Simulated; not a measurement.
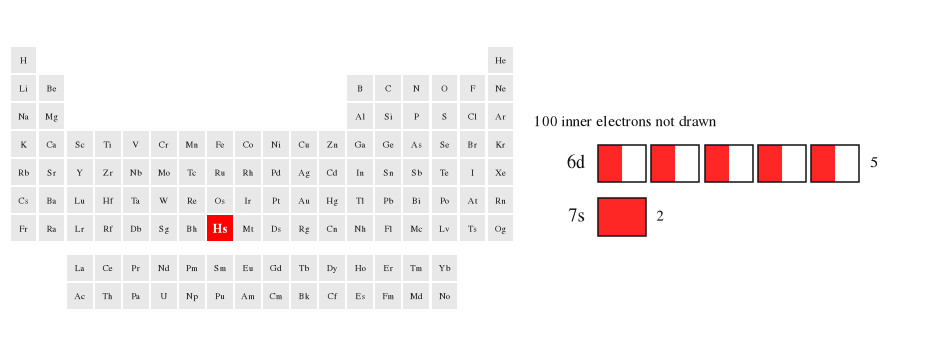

**Figure 1.** Left, the place of hassium in the periodic table; right, the outer shells as the input fills them: a box for each of the 2l + 1 orbitals, shaded by the share of the shell that is filled, with the electron count at the right.

# Atomic calculation for Hs⁺

The hassium ion Hs⁺ in the configuration [Rn] 5f14 6d5 7s2. Computed at this level: scalar-relativistic Kohn-Sham, PBE, spin-unpolarised, spherical densities, finite nucleus (the in-house radial solver).

**Input**
```
Z 108
configuration [Rn] 5f14 6d5 7s2
relativity scalar-relativistic
functional pbe,pbe
spin unpolarised
nucleus finite rms 5.9666 fm
c 137.035999084
```

Energies in input and log are in hartree, lengths in bohr (the nuclear radius in fm).

**The program's output**
```
1s      1   2.0000       -6399.33724056
2s      1   2.0000       -1279.86884536
2p      1   6.0000        -986.28131088
3s      1   2.0000        -339.55647340
3p      1   6.0000        -260.76206378
3d      1  10.0000        -209.07319350
4s      1   2.0000         -95.01233651
4p      1   6.0000         -69.47094998
4d      1  10.0000         -49.77992457
4f      1  14.0000         -30.93758407
5s      1   2.0000         -23.81058230
5p      1   6.0000         -15.41624450
5d      1  10.0000          -8.38990003
5f      1  14.0000          -1.94713456
6s      1   2.0000          -4.21222535
6p      1   6.0000          -2.09458463
6d      1   5.0000          -0.51938462
7s      1   2.0000          -0.57655334
Etot -42524.796256029505
Ekin 54614.91983596144
Encl -111800.78705443819
Eh 15297.084195125357
Exc -636.0132326781095
err 1.13019852319686e-08
it 15
```

**Orbitals**

```csv
orbital,occupation,energy (eV),⟨r⟩ (bohr),outer maximum (bohr)
1s,2,−174134.8,0.01051,0.00580
2s,2,−34827.0,0.04408,0.0368
2p,6,−26838.1,0.04359,0.0335
3s,2,−9239.8,0.1147,0.106
3p,6,−7095.7,0.1231,0.113
3d,10,−5689.2,0.1133,0.0936
4s,2,−2585.4,0.2449,0.235
4p,6,−1890.4,0.2720,0.260
4d,10,−1354.6,0.2808,0.262
4f,14,−841.855,0.2679,0.222
5s,2,−647.919,0.4875,0.471
5p,6,−419.497,0.5601,0.535
5d,10,−228.301,0.6368,0.590
6s,2,−114.620,1.024,0.953
6p,6,−56.997,1.289,1.16
5f,14,−52.984,0.8007,0.669
7s,2,−15.689,2.603,2.28
6d,5,−14.133,1.955,1.57
```

**Slater integrals of the outer shells (hartree)**

| integral | value |
| --- | --- |
| F0(6d,6d) | 0.4633 |
| F2(6d,6d) | 0.2436 |
| F4(6d,6d) | 0.1616 |
| F0(6d,7s) | 0.3862 |
| G2(6d,7s) | 0.1430 |
| F0(6d,5f) | 0.5857 |
| F2(6d,5f) | 0.1684 |
| F4(6d,5f) | 0.0831 |

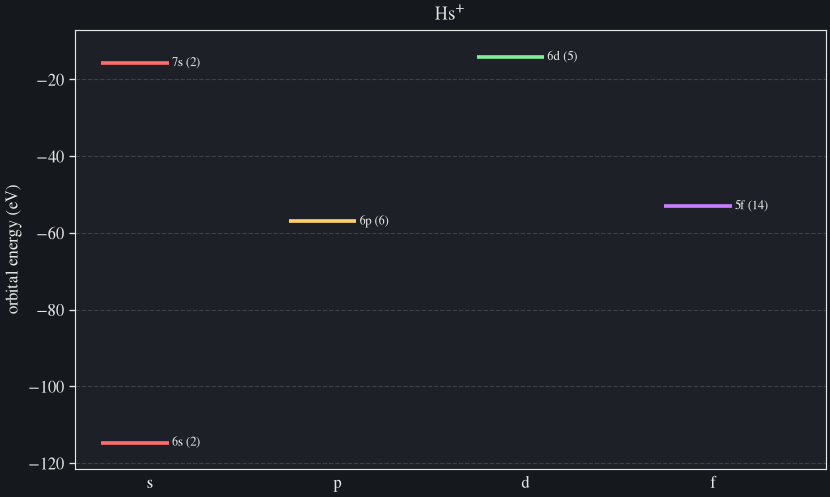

**Figure 2.** The outer levels are drawn by angular momentum (occupations in brackets). The highest occupied level is 6d at −14.1 eV. From the top down the occupied levels run 6d (−14.1 eV), 7s (−15.7 eV), 5f (−53.0 eV), 6p (−57.0 eV), 6s (−114.6 eV).

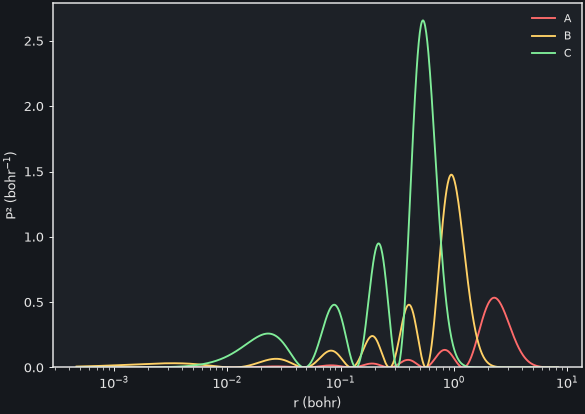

**Figure 3.** The radial probability densities P² of 5p, 7s and 6s. A is 7s; B is 6s; C is 5p. 5p: outer maximum at 0.535 bohr, ⟨r⟩ = 0.560 bohr, 3 nodes, eigenvalue −419.5 eV; 6s: outer maximum at 0.953 bohr, ⟨r⟩ = 1.02 bohr, 5 nodes, eigenvalue −114.6 eV; 7s: outer maximum at 2.28 bohr, ⟨r⟩ = 2.60 bohr, 6 nodes, eigenvalue −15.7 eV.

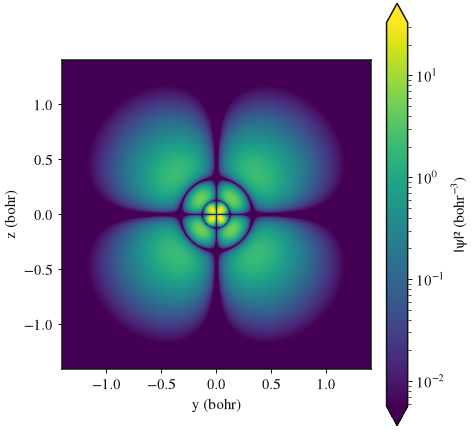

**Figure 4.** One occupied orbital is shown. In the yz plane through the nucleus, the colour gives |ψ|² on a logarithmic scale. The radial function comes from the spherical calculation and is multiplied by a real spherical harmonic; the overall sign is chosen so that the largest lobe of P(r) is positive; at the scalar-relativistic level it is the large component. It is 5d(yz). It has the nodal planes xy and xz and 2 radial nodes, at r = 0.126 and 0.331 bohr. The outermost maximum of P² lies at 0.590 bohr, ⟨r⟩ = 0.637 bohr, 90 % of the charge lies within 0.919 bohr, and the eigenvalue is −228.3 eV, with 10 electrons in the shell.

**Key numbers**

- outcome: converged
- total energy: −42524.7963 hartree
- kinetic energy: 54614.9198 hartree
- electron–nucleus energy: −111800.7871 hartree
- Hartree energy: 15297.0842 hartree
- exchange–correlation energy: −636.013233 hartree
- radius at density 0.001 e/bohr³: 4.31 bohr
- SCF iterations: 15
- hardware: 1 CPU thread, shared host

Time and hardware: the run behind this took 0.19 s of wall time on one thread (processor not recorded).
